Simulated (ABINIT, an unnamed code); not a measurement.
# BaS (Fm-3m): third-order response, part 3 of 3

Which lines does BaS (Fm-3m) show in Raman and infrared spectra?

ABINIT 10.8.3; DFT LDA, scalar-relativistic, plane waves, PseudoDojo norm-conserving pseudopotentials.

So far, mean static dielectric tensor (ions relaxed, fixed cell): step 7 (zone-centre analysis) 13.8. The relaxed cell has a = 6.285 Å (conventional setting).

## Step 8: Sum rules set otherwise (asr 0)

Without the rule the raw error of the acoustic modes shows.

The input, anaddb.abi:

```
ddb_filepath "gamma_DDB"
output_file "anaddb.abo"
outdata_prefix "anaddb"
asr 0
chneut 0
enunit 2
eivec 1
nph1l 1
qph1l 0.0 0.0 0.0 1.0
dieflag 1
nph2l 3
qph2l 
    1.0 0.0 0.0 0.0
    0.0 0.0 1.0 0.0
    1.0 1.0 1.0 0.0
nlflag 1
ramansr 1
alphon 1
prtmbm 1
```

The input, mrgddb.in:

```
gamma_DDB
merged
3
dfpt_gammao_DS2_DDB
dfpt_gammao_DS3_DDB
gso_DDB
```

Started as:

```bash
$ mrgddb < mrgddb.in > mrgddb.log
$ OMP_NUM_THREADS=1 anaddb anaddb.abi > anaddb.log
```

anaddb.abo, the main output file:

```text
[banners, grids, parts of the stress and lines that vanish by symmetry left out]
-outvars_anaddb: echo values of input variables ----------------------

 Flags :
[...]
Dielectric Tensor and Effective Charges
[...]
Effective charge tensors after
[...]
1          1       -0.000000000       -0.000000000       -0.000000000
[...]
1          2       -0.000000000       -0.000000000       -0.000000000
[...]
1          3       -0.000000000       -0.000000000       -0.000000000
[...]
2          1       -0.000000000       -0.000000000       -0.000000000
[...]
2          2       -0.000000000       -0.000000000       -0.000000000
[...]
2          3       -0.000000000       -0.000000000       -0.000000000
[...]
Phonon wavevector (reduced coordinates) :  0.00000  0.00000  0.00000
 Phonon energies in Hartree :
[...]
Phonon energies in meV     :
-  1.980429E-02  1.980433E-02  1.980443E-02  1.909936E+01  1.909936E+01
-  1.909936E+01
 Phonon frequencies in cm-1    :
-  1.597324E-01  1.597327E-01  1.597335E-01  1.540467E+02  1.540467E+02
-  1.540467E+02
 Phonon frequencies in Thz     :
-  4.788657E-03  4.788665E-03  4.788690E-03  4.618205E+00  4.618205E+00
-  4.618205E+00
 Phonon energies in Kelvin  :
-  2.298193E-01  2.298197E-01  2.298209E-01  2.216389E+02  2.216389E+02
-  2.216389E+02
[...]
-  1  0.00000000E+00  0.00000000E+00  1.79958692E-03
-     0.00000000E+00  0.00000000E+00  0.00000000E+00
-  2  0.00000000E+00  0.00000000E+00  1.79957359E-03
-     0.00000000E+00  0.00000000E+00  0.00000000E+00
[...]
-  1  0.00000000E+00 -1.79958692E-03  0.00000000E+00
-     0.00000000E+00  0.00000000E+00  0.00000000E+00
-  2  0.00000000E+00 -1.79957359E-03  0.00000000E+00
-     0.00000000E+00  0.00000000E+00  0.00000000E+00
[...]
-  1  1.79958692E-03  0.00000000E+00  0.00000000E+00
-     0.00000000E+00  0.00000000E+00  0.00000000E+00
-  2  1.79957359E-03  0.00000000E+00  0.00000000E+00
-     0.00000000E+00  0.00000000E+00  0.00000000E+00
[...]
-  1  0.00000000E+00  0.00000000E+00  8.69588996E-04
-     0.00000000E+00  0.00000000E+00  0.00000000E+00
-  2  0.00000000E+00 -4.15095438E-07 -3.72416057E-03
-     0.00000000E+00  0.00000000E+00  0.00000000E+00
[...]
-  1  0.00000000E+00 -8.69588996E-04  0.00000000E+00
-     0.00000000E+00  0.00000000E+00  0.00000000E+00
-  2  0.00000000E+00  3.72416057E-03 -4.15095196E-07
-     0.00000000E+00  0.00000000E+00  0.00000000E+00
[...]
-  1  8.69589002E-04  0.00000000E+00  0.00000000E+00
-     0.00000000E+00  0.00000000E+00  0.00000000E+00
-  2 -3.72416060E-03  0.00000000E+00  0.00000000E+00
-     0.00000000E+00  0.00000000E+00  0.00000000E+00
[...]
-     1          0.000000    -0.000000     0.025699     0.025699
-     2         -0.000000    -0.025699     0.000000     0.025699
-     3          0.025699    -0.000000     0.000000     0.025699
-     4         -0.000000     0.000000     3.119326     3.119326
-     5         -0.000000    -3.119326    -0.000000     3.119326
-     6          3.119326     0.000000    -0.000000     3.119326
[...]
-   1     Real    0.0000E+00  0.0000E+00  4.2776E-09  0.0000E+00  0.0000E+00  0.0000E+00  4.2776E-09
[...]
-   2     Real    0.0000E+00  4.2776E-09  0.0000E+00  0.0000E+00  0.0000E+00  0.0000E+00  4.2776E-09
[...]
-   3     Real    4.2776E-09  0.0000E+00  0.0000E+00  0.0000E+00  0.0000E+00  0.0000E+00  4.2776E-09
[...]
-   4     Real    0.0000E+00  0.0000E+00  1.4231E-04  0.0000E+00  0.0000E+00  0.0000E+00  1.4231E-04
[...]
-   5     Real    0.0000E+00  1.4231E-04  0.0000E+00  0.0000E+00  0.0000E+00  0.0000E+00  1.4231E-04
[...]
-   6     Real    1.4231E-04  0.0000E+00  0.0000E+00  0.0000E+00  0.0000E+00  0.0000E+00  1.4231E-04
[...]
-         0.000000000       0.000000000       0.000000000
-         0.000000000       0.000000000       0.000000000
[...]
Phonon at Gamma, with non-analyticity in the
[...]
Phonon energies in Hartree :
[...]
Phonon energies in meV     :
-  1.980429E-02  1.980433E-02  8.539100E-02  1.909936E+01  1.909936E+01
-  3.136693E+01
 Phonon frequencies in cm-1    :
-  1.597324E-01  1.597327E-01  6.887249E-01  1.540467E+02  1.540467E+02
-  2.529913E+02
 Phonon frequencies in Thz     :
-  4.788657E-03  4.788665E-03  2.064745E-02  4.618205E+00  4.618205E+00
-  7.584489E+00
 Phonon energies in Kelvin  :
-  2.298193E-01  2.298197E-01  9.909214E-01  2.216389E+02  2.216389E+02
-  3.639981E+02
[...]
-  1  0.00000000E+00  0.00000000E+00  1.79958692E-03
[...]
-  2  0.00000000E+00  0.00000000E+00  1.79957359E-03
[...]
Phonon at Gamma, with non-analyticity in the
[...]
Phonon energies in Hartree :
[...]
Phonon energies in meV     :
-  1.980433E-02  1.980443E-02  8.539097E-02  1.909936E+01  1.909936E+01
-  3.136693E+01
 Phonon frequencies in cm-1    :
-  1.597327E-01  1.597335E-01  6.887246E-01  1.540467E+02  1.540467E+02
-  2.529913E+02
 Phonon frequencies in Thz     :
-  4.788665E-03  4.788690E-03  2.064744E-02  4.618205E+00  4.618205E+00
-  7.584489E+00
 Phonon energies in Kelvin  :
-  2.298197E-01  2.298209E-01  9.909211E-01  2.216389E+02  2.216389E+02
-  3.639981E+02
[...]
Phonon at Gamma, with non-analyticity in the
[...]
Phonon energies in Hartree :
[...]
Phonon energies in meV     :
-  1.980431E-02  1.980439E-02  8.539098E-02  1.909936E+01  1.909936E+01
-  3.136693E+01
 Phonon frequencies in cm-1    :
-  1.597325E-01  1.597332E-01  6.887247E-01  1.540467E+02  1.540467E+02
-  2.529913E+02
 Phonon frequencies in Thz     :
-  4.788661E-03  4.788681E-03  2.064745E-02  4.618205E+00  4.618205E+00
-  7.584489E+00
 Phonon energies in Kelvin  :
-  2.298195E-01  2.298204E-01  9.909212E-01  2.216389E+02  2.216389E+02
-  3.639981E+02
[...]
-  1  1.77766420E-04  1.17426974E-03 -1.35203653E-03
[...]
-  2  1.77765102E-04  1.17426104E-03 -1.35202651E-03
[...]
-  1  1.45856328E-03 -8.83232467E-04 -5.75331782E-04
[...]
-  2  1.45855247E-03 -8.83225926E-04 -5.75327522E-04
[...]
-  1  1.02437299E-04  5.57240442E-04 -6.59677741E-04
[...]
-  2 -4.38704895E-04 -2.38647556E-03  2.82518045E-03
[...]
-  1  7.02588040E-04 -4.40007323E-04 -2.62580717E-04
[...]
-  2 -3.00895100E-03  1.88440508E-03  1.12454592E-03
[...]
-         0.000000000       0.000000000       0.000000000
-         0.000000000       0.000000000       0.000000000
[...]
-         0.000000000       0.000000000       0.000000000
-         0.000000000       0.000000000       0.000000000
-         0.000000000       0.000000000       0.000000000
[...]
-         0.000000000       0.000000000       0.000000000
-         0.000000000       0.000000000       0.000000000
-         0.000000000       0.000000000       0.000000000
[...]
Direction                     Dielectric constant
[...]
0.00000   0.00000   1.00000     13.77132069
   1.00000   1.00000   1.00000     13.77132069
-
```

Numbers from this step:

```yaml
mean_static_dielectric_constant: 13.77
```

Zone-centre frequencies as printed; negative means imaginary. Modes:

```tsv
mode	frequency (cm⁻¹)
1	0.16
2	0.16
3	0.16
4	154.1
5	154.1
6	154.1
```

## Step 9: Cross-check with the unnamed code

The same cell goes through another code at the same cutoff. The files are of one family, but the unnamed code's library holds files of its own making for some heavy elements, so those for Ba may differ. Its k mesh is centred on Γ.

This step: DFT LDA, scalar-relativistic, plane waves, norm-conserving pseudopotentials of its library (PseudoDojo's, some remade) (unnamed code).

The input, input.yaml:

```yaml
crystal:
  lattice:
    - [-3.1426735237, 0.0, 3.1426735237]
    - [0.0, 3.1426735237, 3.1426735237]
    - [-3.1426735237, 3.1426735237, 0.0]
  atoms:
    - { symbol: Ba, position: [0.0, 0.0, 0.0] }
    - { symbol: S, position: [0.5, 0.5, 0.5] }
kpoints:
  mp_grid: { grid: [6, 6, 6] }
hamiltonian:
  xc: lda
  pseudopotentials: { kind: nc, accuracy: standard }
scf:
  occupations: { method: fixed }
output:
  eigenvalues: true
basis:
  ecutwfc: 585.045
phonons:
  method: dfpt
  dielectric: true
  rigid_motions: translations
  raman: true
```

Started as:

```bash
$ dft run input.yaml --threads 2 --pin off --max-ram 4096MiB --backend cpu --events-out ev --progress --plain --runs-dir out
```

Log:

```text
Warning: basis.ecutwfc = 585.045 eV is below the records' recommended 770 eV, and the density's cutoff is lower with it unless basis.ecutrho_ratio is high enough to keep the records' density cutoff: compare with a run at a higher cutoff
Engine: dft, aarch64-unknown-linux-gnu
Pseudopotentials: kind: nc
Pseudopotential: Ba, nc, valence charge 10, recommended cutoff 770 eV (normal), Ba.nc.paw (PseudoDojo's, or run here from an input of PseudoDojo's; its table is named by hamiltonian.pseudopotentials.accuracy)
Pseudopotential: S, nc, valence charge 6, recommended cutoff 734.707429 eV (normal), S.nc.paw (PseudoDojo's, or run here from an input of PseudoDojo's; its table is named by hamiltonian.pseudopotentials.accuracy)
Functional definition: SPW92
  exchange = slater_x
  correlation = pw_c
Crystal: 2 atoms, lattice volume = 62.077 Å³
Basis set: ecut = 585.045 eV, 1989 PW (Γ), exchange–correlation on 72×72×72 points (8 copies of the dense FFT grid, shifted against one another)
Bands: 12, of which v1, the nominal top of the filled ones, is band 8 counted from 1 (7 counted from 0)
Symmetry: 48 space group operations
k-points: 30 of 216 (irreducible under 8 space group operations, time reversal used)
Non-local potential: Ba, projectors of the file, l = 0: 2, l = 1: 2, l = 2: 2, l = 3: 2
Non-local potential: S, projectors of the file, l = 0: 2, l = 1: 2, l = 2: 2
Initial density: superposition of atomic densities (chi_scale 0.1, normalization cell, long waves kept (reshape's long-wave potential 0.00 eV rms))
Initial wavefunctions: pseudopotential atomic-orbital guess
Functional: x = slater, c = lda
SCF iter   1: F=—  HF=-1069.467643 eV  |F-HF|=—  |Δ(HF+E_count)|=         —  Δρ=2.32e-2  dr2=5.18e-1  ethr=3.10e-3  ⟨swp⟩=7.2  Hψ=2510  notcnv=0  defer=40
preconditioner: auto → none  [insulator: Δε(μ)=1.659 eV  Ē_g=11.954 eV  n_scr=14 (ndim 8)  ℏωp=17.6 eV  f_vac=0.000  ε∞_Penn≈3.2]
SCF iter   2: F=—  HF=-1069.306811 eV  |F-HF|=—  |Δ(HF+E_count)|=   1.61e-1  Δρ=9.29e-3  dr2=9.39e-2  ethr=3.10e-3  ⟨swp⟩=4.5  Hψ=955  notcnv=0  defer=47
SCF iter   3: F=—  HF=-1069.291961 eV  |F-HF|=—  |Δ(HF+E_count)|=   1.48e-2  Δρ=4.76e-3  dr2=1.52e-2  ethr=5.87e-4  ⟨swp⟩=2.0  Hψ=511  notcnv=0  defer=57
SCF iter   4: F=—  HF=-1069.289704 eV  |F-HF|=—  |Δ(HF+E_count)|=   2.26e-3  Δρ=7.42e-4  dr2=3.51e-4  ethr=9.48e-5  ⟨swp⟩=2.8  Hψ=554  notcnv=0  defer=56
SCF iter   5: F=—  HF=-1069.289761 eV  |F-HF|=—  |Δ(HF+E_count)|=   5.71e-5  Δρ=9.32e-5  dr2=2.96e-6  ethr=2.19e-6  ⟨swp⟩=3.0  Hψ=673  notcnv=0  defer=56
SCF iter   6: F=—  HF=-1069.289764 eV  |F-HF|=—  |Δ(HF+E_count)|=   2.49e-6  Δρ=1.06e-5  dr2=7.16e-8  ethr=1.85e-8  ⟨swp⟩=2.8  Hψ=659  notcnv=0  defer=56
SCF iter   7: F=—  HF=-1069.289766 eV  |F-HF|=—  |Δ(HF+E_count)|=   2.14e-6  Δρ=1.67e-6  dr2=1.60e-9  ethr=4.48e-10  ⟨swp⟩=2.2  Hψ=584  notcnv=0  defer=54
SCF iter   8: F=-1069.289766 eV  HF=-1069.289766 eV  |F-HF|=5.55e-11  |Δ(HF+E_count)|=  3.65e-10  Δρ=3.63e-7  dr2=8.12e-11  ethr=1.00e-12  ⟨swp⟩=18.6  Hψ=4882  notcnv=0
SCF 1 converged in 8 iterations: F = -1069.289766 eV  dr2 = 8.12e-11
NSCF: frozen V_eff on 3 k-points
DFPT response loops at Γ: preconditioner auto → none (the input reference at scf.mixing.eps_inf says where Resta's filter doesn't serve); β = 0.50; Broyden in place of MSR1
── the response to a field inside a basis, on 10×10×10 k-points: an SCF that follows is theirs, and a resumed run solves both again ──
Bands: 9, of which v1, the nominal top of the filled ones, is band 8 counted from 1 (7 counted from 0)
k-points: 110 of 1000 (irreducible under 12 space group operations)
Initial density: handed on by an earlier stage of this run
Initial wavefunctions: pseudopotential atomic-orbital guess (no wavefunctions were taken with the density)
Eigensolver: Dense (110 Hₖ)
SCF iter   1: F=—  HF=-1069.288232 eV  |F-HF|=—  |Δ(HF+E_count)|=         —  Δρ=9.51e-5  dr2=1.57e-6  ethr=1.00e-1
preconditioner: auto → none  [insulator: Δε(μ)=2.035 eV  Ē_g=10.161 eV  n_scr=14 (ndim 8)  ℏωp=17.6 eV  f_vac=0.000  ε∞_Penn≈4.0]
SCF iter   2: F=—  HF=-1069.288233 eV  |F-HF|=—  |Δ(HF+E_count)|=   6.37e-7  Δρ=4.92e-5  dr2=2.90e-7  ethr=9.84e-9
SCF iter   3: F=—  HF=-1069.288233 eV  |F-HF|=—  |Δ(HF+E_count)|=   1.67e-7  Δρ=2.60e-5  dr2=5.76e-8  ethr=1.81e-9
SCF iter   4: F=—  HF=-1069.288233 eV  |F-HF|=—  |Δ(HF+E_count)|=   7.55e-8  Δρ=1.08e-5  dr2=1.02e-8  ethr=3.60e-10
SCF iter   5: F=—  HF=-1069.288233 eV  |F-HF|=—  |Δ(HF+E_count)|=   1.49e-8  Δρ=2.24e-6  dr2=4.46e-10  ethr=6.39e-11
SCF iter   6: F=-1069.288233 eV  HF=-1069.288233 eV  |F-HF|=7.05e-12  |Δ(HF+E_count)|=  6.77e-10  Δρ=2.32e-7  dr2=4.99e-12  ethr=2.79e-12
SCF 1 converged in 6 iterations: F = -1069.288233 eV  dr2 = 4.99e-12
DFPT response loops at Γ: mixed as the last ones told, above
DFPT response loops at Γ: mixed as the last ones told, above
SCF converged after 8 iterations
Free energy (F): -1069.289766 eV
Harris-Foulkes:  -1069.289766 eV  (|F-HF|=5.55e-11)
Internal energy: -1069.289766 eV  (E = F + TS)
E sigma→0 (E₀):  -1069.289766 eV
Fermi energy:    6.055109 eV
--- Per-component energies (eV) ---
  E_band       = -46.045013
  E_kinetic    = 284.884620
  E_local      = -492.994277  (includes V_loc(G=0)·N_el)
  E_nonlocal   = 149.836989
  E_hartree    = 119.378222
  E_xc         = -266.339222
  E_vxc        = -226.528669  (∫ρ·V_xc dr)
  E_ewald      = -864.056098
  E_smearing   = -0.000000  (= −TS)
  E_closure    = 0.000000  (closes the sum)
  Σ components = -1069.289766   (vs F -1069.289766, Δ=0.00e0)
--- Band table (eV; the first three rows and the last of 30) ---
  k-point 0: bands = [... 4 lower, -4.2775, 6.0551, 6.0551, 6.0551, 9.6832, 9.8736, 9.8736, 9.8736]
  k-point 1: bands = [... 4 lower, -3.6451, 5.3651, 5.6988, 5.6988, 9.8692, 10.2869, 10.2869, 10.7081]
  k-point 2: bands = [... 4 lower, -3.0186, 4.4039, 5.1530, 5.1530, 10.3971, 11.4088, 11.4088, 12.2270]
  k-point 29: bands = [... 4 lower, -4.1897, 5.6591, 5.9777, 5.9777, 7.9825, 12.1539, 12.2870, 13.8578]
--- Phonons (Γ-DFPT): 2 representative perturbations + reference, on 30 of 216 k-points (Σ response iterations 6) ---
  k mesh reduced under 8 symmetry operations, with k and −k counted as one. Each operation leaves every solved perturbation unchanged. A smaller set is not considered because the run solves the response to a homogeneous field
  ASR residual: 4.731e-4 → 0.000e0 eV/Å²; symmetrization residual: 2.254e-6 eV/Å²
  ASR residual per site (eV/Å²): 3.13e-5 4.73e-4
  Γ frequencies (cm⁻¹): 0.00 0.00 0.00 148.77 148.77 148.77
  ε∞ (high-frequency dielectric tensor):
        5.110418    -0.000000     0.000000
       -0.000000     5.110418    -0.000000
        0.000000    -0.000000     5.110418
  ε⁰ (static dielectric tensor: ions relaxed, cell fixed):
       14.613892     0.000000    -0.000000
        0.000000    14.613892    -0.000000
       -0.000000    -0.000000    14.613892
  ε⁰ − ε∞ (ionic part):
        9.503474     0.000000    -0.000000
        0.000000     9.503474     0.000000
       -0.000000     0.000000     9.503474
  softest optical mode at Γ: 148.77 cm⁻¹; the repairs (sum rule, projections) moved no ω² at Γ by more than (2.03 cm⁻¹)²
  Born effective charges Z* (e; rows j = field, columns β = displacement):
    site 0:
         2.62613    0.00000    0.00000
         0.00000    2.62613   -0.00000
        -0.00000    0.00000    2.62613
    site 1:
        -2.62613   -0.00000   -0.00000
        -0.00000   -2.62613    0.00000
         0.00000   -0.00000   -2.62613
  Z* charge neutrality: 8.090e-4 e pre-enforcement
  solved inside a basis spanned on kpoints, on 10×10×10 k-points: ε∞ is read to err by 1.3e-2, Z* by 1.1e-2 e (field_mesh: kpoints solves on kpoints); Z* is corrected for what the basis lacks
  Raman tensors (in the event stream and the table raman_tensors.tsv): an entry may err by 3.2e-3 Å², one of the second-order susceptibility by 3.8e-19 pm/V (basis, points and sum rule); their sum over the sites missed zero by 2.054e-20 Å² ahead of its enforcement
  optical modes at Γ without the LO–TO term, one row a degenerate level:
      ω (cm⁻¹)  modes    IR ((D/Å)²/amu)  static Raman (Å⁴/amu)  depolarisation
        148.77      3            18.3644                 0.0000               —
  optical modes at Γ + LO–TO along q̂ = [1.0000, 0.0000, 0.0000]:
      ω (cm⁻¹)  modes    IR ((D/Å)²/amu)  static Raman (Å⁴/amu)  depolarisation
        148.77      2            12.2429                 0.0000               —
        251.57      1             6.1215                 0.0000               —
  optical modes at Γ + LO–TO along q̂ = [0.0000, 1.0000, 0.0000]:
      ω (cm⁻¹)  modes    IR ((D/Å)²/amu)  static Raman (Å⁴/amu)  depolarisation
        148.77      2            12.2429                 0.0000               —
        251.57      1             6.1215                 0.0000               —
  optical modes at Γ + LO–TO along q̂ = [0.0000, 0.0000, 1.0000]:
      ω (cm⁻¹)  modes    IR ((D/Å)²/amu)  static Raman (Å⁴/amu)  depolarisation
        148.77      2            12.2429                 0.0000               —
        251.57      1             6.1215                 0.0000               —
```

The job ended after 4 min (2 threads; peak memory 0.89 GiB; 7.9 min of CPU time).

This step gave:

```yaml
gap_on_the_k_mesh: 1.927 eV
sum_rule_residual_before_enforcement: 4.73e-4 eV/Å²
miss_of_the_charge_sum_rule: 8.09e-4 e
estimated_error_of_the_dielectric_tensor: 0.01260
estimated_error_of_the_born_charges: 0.01103 e
highest_optical_zone_centre_mode_no_lo_to_term: 148.8 cm⁻¹
lowest_optical_zone_centre_mode: 148.8 cm⁻¹
mean_high_frequency_dielectric_constant: 5.110
mean_static_dielectric_constant: 14.61
highest_mode_moved_by_the_lo_to_term: 251.6 cm⁻¹
```

Transverse modes. Lines of the infrared spectrum (strongest = 100):

```tsv
position (cm⁻¹)	label	IR intensity ((D/Å)²/amu), degenerate modes summed, relative
149	T1u	100
```

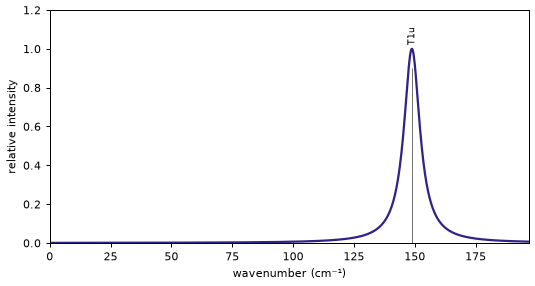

The infrared spectrum, broadened with Lorentzians of width 8 cm⁻¹; bars mark the lines.

## Step 10: The two compared: ABINIT PseudoDojo and the unnamed code, library NC

Worked out from the results:

| Item | Value |
| --- | --- |
| root-mean-square difference | 5.2 cm⁻¹ |
| largest difference | 5.2 cm⁻¹ |

Optical modes, paired by symmetry label. Frequencies side by side, by row:

```tsv
q (reciprocal lattice)	mode	ABINIT PseudoDojo (cm⁻¹)	unnamed code, library NC (cm⁻¹)
0 0 0	4	154	148.8
0 0 0	5	154	148.8
0 0 0	6	154	148.8
```

The two runs side by side. Further quantities:

```tsv
quantity	ABINIT PseudoDojo	unnamed code, library NC
mean ε∞	5.106	5.11
largest Born charge in size (e; the first before, the second after the charge sum rule)	2.626	2.626
summed IR intensity ((D/Å)²/amu)	18.11	18.36
summed Raman activity (Å⁴/amu)	0	0
```

At the zone centre the largest difference (acoustic modes at Γ apart) is 3 % of the highest mode.

## Step 11: What came out

```
space group after relaxation                                           : Fm-3m
volume per atom                                                        : 31.0 Å³
highest optical zone-centre mode (no LO-TO term)                       : 154.1 cm⁻¹
highest mode moved by the LO-TO term                                   : 253.7 cm⁻¹
mean high-frequency dielectric constant                                : 5.11
largest Born charge in size (third of the trace)                       : 2.63 e
mean static dielectric constant                                        : 13.8
imaginary optical modes at the zone centre (no q mesh in this session) : none
largest difference from the unnamed code, library NC                             : 5.2 cm⁻¹
```

**Reading.** No mode is Raman active in this structure; the strongest infrared line lies at 154 cm⁻¹. At the LDA level the optical modes of BaS (Fm-3m) at the zone centre (no LO-TO term) lie at 154 cm⁻¹. Along the directions run, the highest mode that the macroscopic field moves lies at 254 cm⁻¹. Lattice motion raises the mean dielectric constant from 5.106 to 13.85. The Born charge of Ba is 2.626 e against a formal charge of +2, somewhat above it. The Lyddane-Sachs-Teller relation holds: (ωLO/ωTO)² is 2.71 and ε₀/ε∞ is 2.71. ABINIT PseudoDojo and the unnamed code, library NC differ by 5.2 cm⁻¹ in the root mean square and by 5.2 cm⁻¹ at most, 3.4 % of the highest mode compared (acoustic modes at Γ left out); the two use different potentials, and the cell was not relaxed for the second set. These are harmonic frequencies at zero temperature: anharmonic shifts and linewidths and thermal expansion are left out. Spin-orbit coupling is left out, which can matter for the heavy elements here. The unnamed code warns that the cutoff lies 24 % under the one recommended for these files; agreement at one cutoff is not convergence. The total energies of the two programs lie far apart, so at least one potential file in the unnamed code's library differs from the published one read by the first program.

[Host names and launcher messages were left out of these logs when they were recorded.]

[Logs are printed without paths, hosts, clocks, repeated set-up lines and the standing remarks that a program may print on its own settings, such as how far it seeks lower states.]

[Hosts, paths, dates, database ids (printed as entryN), source tags and the programs' standing remarks are cut or masked in the printed files.]
